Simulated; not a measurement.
# Bands by layer and vacuum level of bilayer ZrBrN, part 3 of 4

Aim: the bands that angle-resolved photoemission would see on bilayer ZrBrN, and the vacuum level.

DFT, LDA, plane-wave PAW, default files, scalar-relativistic.

So far, gap on the k-mesh (eV): step 2 (the crystal that the slab is cut from) 1.52.

### 4. Bands by layer (continued)

Peaks of A(k,E) at the labelled points: for each region the eleven nearest the zero at most, each over 6 % of that point's highest, and the highest may be left out; weight and spread sum the levels within three half widths or 0.3 eV, so near peaks share levels. Peaks of the spectral function, the first 40 of 82 rows:

| point | weight on | E (eV) | A (1/eV) | weight near the peak | rms spread of levels (eV) |
| --- | --- | --- | --- | --- | --- |
| X | total | -4.27 | 4.701 | 4 | 0.155 |
| X | total | -4.03 | 4.951 | 4 | 0.155 |
| X | total | -3.09 | 12.14 | 10 | 0.21 |
| X | total | -2.63 | 6.702 | 10 | 0.294 |
| X | total | -1.11 | 12.3 | 8 | 0.052 |
| X | total | 3.67 | 9.939 | 8 | 0.122 |
| X | total | 4.63 | 7.019 | 4 | 0.014 |
| X | top | -3.99 | 1.401 | 0.83 | 0.064 |
| X | top | -3.07 | 1.739 | 1.854 | 0.249 |
| X | top | -2.63 | 1.608 | 1.624 | 0.236 |
| X | top | -1.03 | 2.074 | 1.352 | 0.051 |
| X | top | 3.69 | 1.834 | 1.484 | 0.124 |
| X | top | 4.63 | 1.15 | 0.646 | 0.01 |
| X | middle | -4.31 | 2.688 | 1.681 | 0.05 |
| X | middle | -3.17 | 0.981 | 0.685 | 0.227 |
| X | middle | -2.37 | 2.214 | 1.363 | 0.073 |
| X | middle | -1.15 | 3.171 | 1.95 | 0.011 |
| X | middle | 3.57 | 0.767 | 0.6 | 0.121 |
| X | middle | 4.63 | 0.839 | 0.483 | 0.009 |
| Γ | total | -4.71 | 3.364 | 2 | 0.067 |
| Γ | total | -3.71 | 8.74 | 6 | 0.089 |
| Γ | total | -2.13 | 7.104 | 9 | 0.363 |
| Γ | total | -1.55 | 6.976 | 8 | 0.362 |
| Γ | total | -0.55 | 3.954 | 5 | 0.37 |
| Γ | total | -0.05 | 4.02 | 4 | 0.26 |
| Γ | total | 1.75 | 3.498 | 2 | 0 |
| Γ | total | 3.21 | 6.568 | 4 | 0.031 |
| Γ | total | 4.49 | 7.242 | 6 | 0.21 |
| Γ | top | -4.71 | 0.566 | 0.346 | 0.067 |
| Γ | top | -3.69 | 1.016 | 0.719 | 0.106 |
| Γ | top | -2.09 | 1.592 | 2.049 | 0.336 |
| Γ | top | -1.57 | 1.875 | 2.172 | 0.365 |
| Γ | top | -0.63 | 0.748 | 0.71 | 0.304 |
| Γ | top | -0.09 | 0.407 | 0.515 | 0.253 |
| Γ | top | 1.75 | 0.593 | 0.336 | 0 |
| Γ | top | 3.21 | 1.293 | 0.779 | 0.024 |
| Γ | top | 4.49 | 1.474 | 1.412 | 0.242 |
| Γ | top | 4.99 | 0.969 | 1.766 | 0.409 |
| Γ | top | 5.49 | 0.691 | 0.743 | 0.252 |
| Γ | middle | -4.75 | 0.434 | 0.248 | 0.06 |

The DOS has structure finer than the step of the table below, so its rows give means over 2.5 eV, whole bins alone (the curve runs from -28.6 to 5.05 eV). Peaks (eV: height): total -26.55: 26.8, -26.05: 40.4, -14.05: 17.6, -3.65: 21.1; Br 4p -3.65: 5.25, -2.65: 8.13, -1.65: 10.0; N 2p -4.55: 3.72, -3.65: 8.68, -1.05: 5.49, 3.45: 1.74; Zr 4d -12.65: 1.74, -3.65: 6.21, 2.95: 9.91, 3.45: 10.7; N 2s -26.55: 0.897, -12.55: 5.38, -12.15: 6.15.

* holds the states left over by the projection beside any projected weight of its own. The DOS by E, zero at the valence-band maximum; means over each step; 7 of 9 lines; values in states/eV/cell:

| E (eV) | total | Br 4p | N 2p | Zr 4d | N 2s | Zr 5s | Zr 5p* |
| --- | --- | --- | --- | --- | --- | --- | --- |
| -25.0 | 5.55 | 0.0164 | 0.0989 | 0.0142 | 0.00437 | 0.0126 | 0 |
| -22.5 | 0 | 0 | 0 | 0 | 0 | 0 | 0 |
| -20.0 | 0 | 0 | 0 | 0 | 0 | 0 | 0 |
| -17.5 | 0 | 0 | 0 | 0 | 0 | 0 | 0 |
| -15.0 | 3.19 | 0.0137 | 0.00361 | 0.159 | 0.0218 | 0.199 | 0.0154 |
| -12.5 | 3.21 | 0.00270 | 0.0110 | 0.543 | 2.16 | 0.224 | 0.161 |
| -10.0 | 0 | 0 | 0 | 0 | 0 | 0 | 0 |
| -7.5 | 0 | 0 | 0 | 0 | 0 | 0 | 0 |
| -5.0 | 3.49 | 0.928 | 1.34 | 0.940 | 0.0167 | 0.187 | 0.0493 |
| -2.5 | 12.8 | 6.38 | 3.59 | 2.31 | 0.0631 | 0.146 | 0.225 |
| 0.0 | 2.93 | 1.16 | 1.46 | 0.202 | 0.0150 | 0.0216 | 0.0655 |
| 2.5 | 5.16 | 0.325 | 0.538 | 3.95 | 0.0329 | 0.0872 | 0.195 |

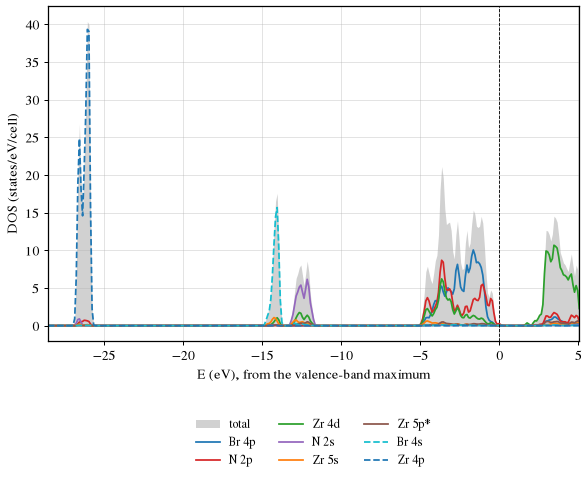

DOS against E.

Simulated valence spectra by photon energy, shown to 13 eV, since a deeper line would dwarf them at some energies; the 100 % can be that line's tail at the edge; this run's widths, added to any smearing of the DOS itself: Gaussian 0.3 eV, Lorentzian 0.2 eV plus 0.08 an eV of depth. Intensity against binding energy, zero at the valence-band maximum; values in % of the maximum within 13 eV:

| binding energy (eV) | 21.2 eV | 60 eV | 1486.7 eV | 2984.3 eV | 8047.8 eV |
| --- | --- | --- | --- | --- | --- |
| -1 | 2.22 | 2.36 | 2.47 | 2.51 | 2.76 |
| 0 | 8.59 | 11.8 | 6.51 | 6.38 | 6.55 |
| 1 | 72.1 | 76.7 | 65.1 | 65.0 | 65.1 |
| 2 | 82.7 | 56.8 | 88.9 | 88.4 | 88.6 |
| 3 | 86.7 | 74.8 | 75.9 | 71.2 | 69.4 |
| 4 | 69.8 | 69.5 | 53.8 | 48.7 | 47.2 |
| 5 | 17.8 | 20.3 | 13.3 | 12.1 | 12.7 |
| 6 | 3.71 | 4.32 | 4.13 | 4.13 | 4.89 |
| 7 | 1.74 | 2.44 | 2.98 | 3.18 | 4.18 |
| 8 | 1.03 | 2.03 | 2.90 | 3.21 | 4.55 |
| 9 | 0.694 | 2.26 | 3.40 | 3.83 | 5.70 |
| 10 | 0.500 | 3.41 | 4.82 | 5.37 | 8.18 |
| 11 | 0.378 | 7.94 | 9.31 | 9.84 | 14.5 |
| 12 | - | 27.8 | 27.1 | 26.5 | 36.2 |

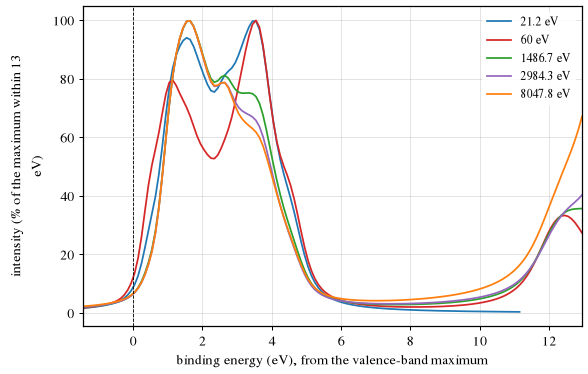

Intensity against binding energy.

Maxima picked by a test of local sharpness, so broad peaks and shoulders can be missing; peaks within 0.45 eV of a curve's cut are left out. Valence peaks, by row:

| photon energy (eV) | binding energy (eV) | height (% of the maximum within 13 eV) | main shell | its share (%) |
| --- | --- | --- | --- | --- |
| 21.2 | 3.527 | 100 | Zr 4d | 36.71 |
| 21.2 | 1.577 | 94.06 | Br 4p | 65.85 |
| 60 | 26.23 | 37.55 | Zr 4p | 91.13 |
| 60 | 12.43 | 33.33 | N 2s | 86.53 |
| 60 | 3.527 | 100 | N 2p | 83.11 |
| 60 | 1.127 | 79.69 | N 2p | 84.29 |
| 1487 | 26.23 | 188.3 | Zr 4p | 99.22 |
| 1487 | 14.13 | 61.88 | Br 4s | 87.34 |
| 1487 | 2.627 | 81.19 | Br 4p | 78.94 |
| 1487 | 1.627 | 100 | Br 4p | 88.66 |
| 2984 | 26.23 | 219.8 | Zr 4p | 99.34 |
| 2984 | 14.13 | 88.05 | Br 4s | 91.81 |
| 2984 | 2.627 | 78.84 | Br 4p | 84.4 |
| 2984 | 1.627 | 100 | Br 4p | 91.97 |
| 8048 | 26.23 | 258.5 | Zr 4p | 99.22 |
| 8048 | 14.13 | 180.6 | Br 4s | 95.41 |
| 8048 | 2.627 | 78.87 | Br 4p | 84.99 |
| 8048 | 1.627 | 100 | Br 4p | 92.6 |

The planar mean, electrostatic potential oscillates, so the rows of the table below give means over windows of 2.09 Å about each position, cut where the curve ends. Its maxima inside the range that stand out by 2 % of the span (Å: eV): 8.8: 1.29, 10.9: -10.5, 12.8: 1.20, 14.9: 4.43, 17.0: 1.20, 18.9: -10.5, 21.0: 1.29. Its minima: 7.9: -5.92, 10.3: -11.7, 11.5: -11.6, 13.7: -6.03, 16.1: -6.03, 18.3: -11.6, 19.5: -11.7, 21.9: -5.92.

From the valence-band maximum. The planar mean, electrostatic potential by z; means over each step:

| z (Å) | planar mean, electrostatic potential (eV) |
| --- | --- |
| 1.04 | 6.48 |
| 3.13 | 6.48 |
| 5.22 | 6.45 |
| 7.31 | 0.311 |
| 9.40 | -4.93 |
| 11.49 | -8.98 |
| 13.58 | -1.88 |
| 15.67 | -0.976 |
| 17.77 | -6.08 |
| 19.85 | -7.63 |
| 21.95 | -1.25 |
| 24.03 | 6.31 |
| 26.12 | 6.48 |
| 28.21 | 6.48 |

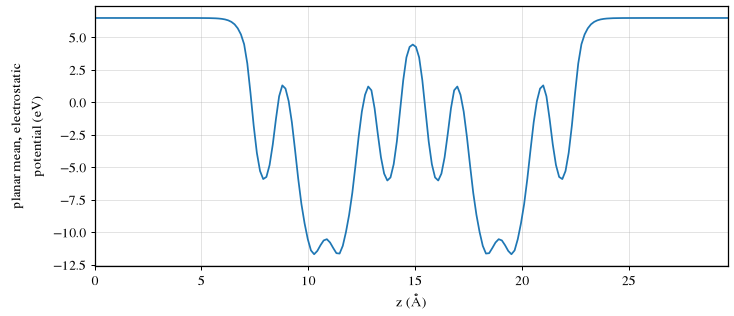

Planar mean, electrostatic potential against z.

The intensity has structure finer than the step of the table below, so its rows give means over 2.5 eV, whole bins alone (the curve runs from -28.6 to 1.45 eV). Peaks (eV: height): Br K-beta valence -2.05: 100.0; Br K-beta valence, E along x -2.65: 93.2; Br K-beta valence, E along y -1.75: 119; Br K-beta valence, E along z -2.35: 96.6; Br L3-N1 -14.15: 100.0.

Shapes are the site's partial DOS without matrix elements, which overweights lines from ligand s bands. Intensity against emission energy less the core level's binding energy, zero at the valence-band maximum; means over each step; 7 of 10 lines; values in % of the unpolarised maximum:

| emission energy less the core level's binding energy (eV) | Br K-beta valence | Br K-beta valence, E along x | Br K-beta valence, E along y | Br K-beta valence, E along z | Br L3-N1 | Zr L-beta2 | N K |
| --- | --- | --- | --- | --- | --- | --- | --- |
| -25.0 | 0.718 | 0.789 | 0.515 | 0.849 | 1.28 | 1.11 | 1.39 |
| -22.5 | 0.715 | 0.745 | 0.629 | 0.772 | 1.91 | 0.930 | 0.283 |
| -20.0 | 0.866 | 0.884 | 0.812 | 0.902 | 3.84 | 1.28 | 0.144 |
| -17.5 | 1.17 | 1.20 | 1.11 | 1.21 | 11.8 | 2.53 | 0.130 |
| -15.0 | 1.75 | 1.81 | 1.61 | 1.83 | 65.4 | 8.41 | 0.204 |
| -12.5 | 2.64 | 2.71 | 2.43 | 2.77 | 41.7 | 17.1 | 0.378 |
| -10.0 | 4.57 | 4.76 | 4.15 | 4.79 | 8.04 | 7.93 | 0.411 |
| -7.5 | 10.6 | 11.4 | 9.04 | 11.4 | 3.18 | 9.73 | 1.14 |
| -5.0 | 38.9 | 43.7 | 30.3 | 42.8 | 2.82 | 50.2 | 28.1 |
| -2.5 | 90.9 | 87.0 | 96.2 | 89.7 | 3.57 | 76.8 | 63.9 |
| 0.0 | 47.6 | 40.5 | 60.3 | 42.2 | 1.22 | 21.0 | 28.2 |

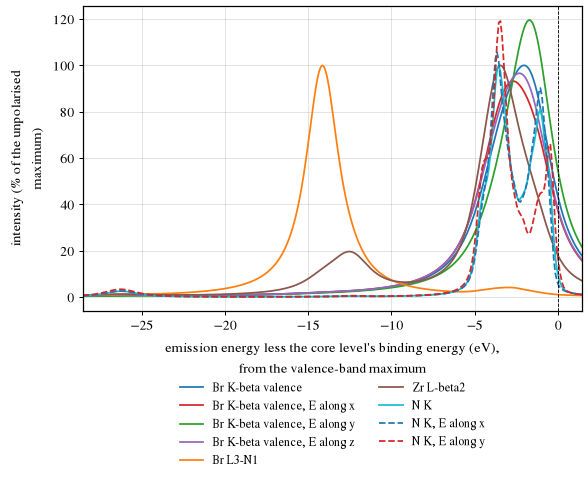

Intensity against emission energy less the core level's binding energy.

Shapes are the site's partial DOS without matrix elements, which overweights lines from ligand s bands. Emission peaks, by row:

| line | energy (eV) | height (%) |
| --- | --- | --- |
| Br K-beta valence | -2.027 | 100 |
| Br K-beta valence, E along x | -2.677 | 93.18 |
| Br K-beta valence, E along y | -1.727 | 119.6 |
| Br K-beta valence, E along z | -2.327 | 96.59 |
| Br L3-N1 | -14.13 | 100 |
| Zr L-beta2 | -12.53 | 19.65 |
| Zr L-beta2 | -3.427 | 100 |
| N K | -3.577 | 100 |
| N K | -1.077 | 81.15 |
| N K, E along x | -3.677 | 105.8 |
| N K, E along x | -1.077 | 90.4 |
| N K, E along y | -3.477 | 119.9 |
| N K, E along y | -0.4766 | 66.96 |
| N K, E along z | -3.527 | 79.75 |
| N K, E along z | -1.077 | 108.4 |

The spectra weight each projected shell by its atomic cross section (Dirac–Hartree–Slater) and angular factor, for unpolarised light with the analyser at 90° from the beam. Broadening, on top of any smearing of the DOS itself: a Gaussian of 0.3 eV and a Lorentzian of 0.2 eV plus 0.08 times the binding energy (full widths), Fermi edge at 300 K. Each atom is damped by exp[−depth/(λ cos θ)], θ = 30° from the normal, λ from the universal curve. Curves are cut 10 eV under the photon energy, above any shell that the free atom's threshold puts out of reach, or at the lower edge of the window: 11.2 eV at 21.2 eV, 28.6 eV at 60 eV, 28.6 eV at 1486.7 eV, 28.6 eV at 2984.3 eV and 28.6 eV at 8047.8 eV. A star in tables and legends marks shells that hold the states left over by the projection (0.4 % of the filled ones), a stand-in for orbitals that the files don't project on. Dipole terms alone, which is rough above 3 keV; no background, satellites or final-state effects.

Share of each shell in the spectrum's area (%), by photon energy:

| shell | 21.2 eV | 60 eV | 1486.7 eV | 2984.3 eV | 8047.8 eV |
| --- | --- | --- | --- | --- | --- |
| Br 4s | 0.0 | 4.9 | 11.5 | 15.3 | 25.8 |
| Br 4p | 46.4 | 6.0 | 21.6 | 20.0 | 16.0 |
| Zr 4p | 0.0 | 20.5 | 55.3 | 57.5 | 53.5 |
| Zr 4d | 24.7 | 4.7 | 6.3 | 3.2 | 1.1 |
| N 2s | 0.0 | 13.4 | 4.2 | 3.0 | 2.1 |
| N 2p | 28.7 | 50.1 | 0.4 | 0.1 | 0.0 |

Cross sections used, in Mb an electron:

| shell | 21.2 eV | 60 eV | 1486.7 eV | 2984.3 eV | 8047.8 eV |
| --- | --- | --- | --- | --- | --- |
| Br 4s | - | 0.093 | 0.0013 | 3.3e-4 | 3.9e-5 |
| Br 4p | 3.2 | 0.057 | 8.7e-4 | 1.6e-4 | 9.9e-6 |
| Zr 4p | - | 0.21 | 0.0024 | 5.0e-4 | 3.5e-5 |
| Zr 4d | 5.5 | 0.081 | 5.6e-4 | 5.9e-5 | 1.5e-6 |
| N 2s | - | 0.42 | 5.8e-4 | 8.1e-5 | 4.1e-6 |
| N 2p | 3.1 | 0.61 | 2.8e-5 | 1.9e-6 | 3.6e-8 |

Regions along c: top from 19.5 to 25.9 Å, middle from 12.5 to 17.2 Å. The top region's edge passes close to a layer, so the weights are only a guide.

States with weight above 0.08 nearest the zero at X of the zone, within the window kept, -4.9 to 5.5 eV (levels that the program groups as degenerate share a row):

| E (eV) | weight, total | weight, top | weight, middle |
| --- | --- | --- | --- |
| -3.23 | 2.00 | 0.32 | 0.31 |
| -3.10 | 2.00 | 0.18 | 0.09 |
| -3.09 | 2.00 | 0.20 | 0.03 |
| -2.99 | 2.00 | 0.40 | 0.13 |
| -2.61 | 2.00 | 0.76 | 0.13 |
| -2.36 | 2.00 | 0.09 | 1.24 |
| -1.14 | 2.00 | 0.02 | 1.81 |
| -1.12 | 2.00 | 0.25 | 0.02 |
| -1.11 | 2.00 | 0.15 | 0.11 |
| -1.01 | 2.00 | 0.93 | 0.01 |

States with weight above 0.08 nearest the zero at Γ of the zone, within the window kept, -4.9 to 5.5 eV (levels that the program groups as degenerate share a row):

| E (eV) | weight, total | weight, top | weight, middle |
| --- | --- | --- | --- |
| -1.60 | 1.00 | 0.43 | 0.07 |
| -1.56 | 1.00 | 0.47 | 0.02 |
| -1.55 | 1.00 | 0.05 | 0.72 |
| -1.29 | 1.00 | 0.18 | 0.49 |
| -1.23 | 1.00 | 0.06 | 0.80 |
| -1.00 | 1.00 | 0.27 | 0.33 |
| -0.62 | 1.00 | 0.24 | 0.13 |
| -0.44 | 1.00 | 0.12 | 0.40 |
| -0.06 | 1.00 | 0.08 | 0.03 |
| 0.00 | 1.00 | 0.07 | 0.08 |

States with weight above 0.08 nearest the zero at Y of the zone, within the window kept, -4.9 to 5.5 eV (levels that the program groups as degenerate share a row):

| E (eV) | weight, total | weight, top | weight, middle |
| --- | --- | --- | --- |
| -3.54 | 2.00 | 0.18 | 0.22 |
| -3.52 | 2.00 | 0.22 | 0.01 |
| -3.20 | 2.00 | 0.53 | 0.69 |
| -2.51 | 2.00 | 0.61 | 0.49 |
| -1.82 | 2.00 | 0.57 | 0.26 |
| -1.23 | 2.00 | 0.22 | 1.12 |
| -1.11 | 2.00 | 0.05 | 1.67 |
| -1.01 | 2.00 | 0.87 | 0.01 |
| 2.79 | 2.00 | 0.32 | 0.35 |
| 2.84 | 2.00 | 0.41 | 0.22 |

States with weight above 0.08 nearest the zero at S of the zone, within the window kept, -4.9 to 5.5 eV (levels that the program groups as degenerate share a row):

| E (eV) | weight, total | weight, top | weight, middle |
| --- | --- | --- | --- |
| -2.76 | 2.00 | 0.01 | 1.58 |
| -2.61 | 2.00 | 0.25 | 0.28 |
| -2.58 | 2.00 | 0.94 | 0.01 |
| -2.46 | 2.00 | 0.34 | 0.30 |
| -1.86 | 2.00 | 0.53 | 0.45 |
| -1.67 | 2.00 | 0.34 | 0.07 |
| -1.64 | 2.00 | 0.26 | 0.93 |
| -1.63 | 2.00 | 0.27 | 0.11 |
| 3.07 | 2.00 | 0.07 | 0.58 |
| 3.09 | 2.00 | 0.60 | 0.03 |

The largest force component on a free atom is 0.126 eV/Å. The relaxation held a dispersion term that this run leaves out, so the two needn't agree; the term doesn't enter the levels.

Run time: 18 s on 4 threads of Intel Xeon Platinum 8488C (Sapphire Rapids), shared host (SCF, states at listed k-points, fields at the nuclei and DOS, LDA, ZrBrN, 12 atoms, k-mesh 8×6×1, cutoff 420 eV).

(Continued in part 4 of 4.)

[Hosts, paths, dates, database ids (printed as entryN), source tags and the programs' standing remarks are cut or masked in the printed files.]

[Maps of the electrostatic potential energy from the program leave out the sawtooth potential of an applied field or a dipole correction, so their vacuum need not be flat; work functions include it.]
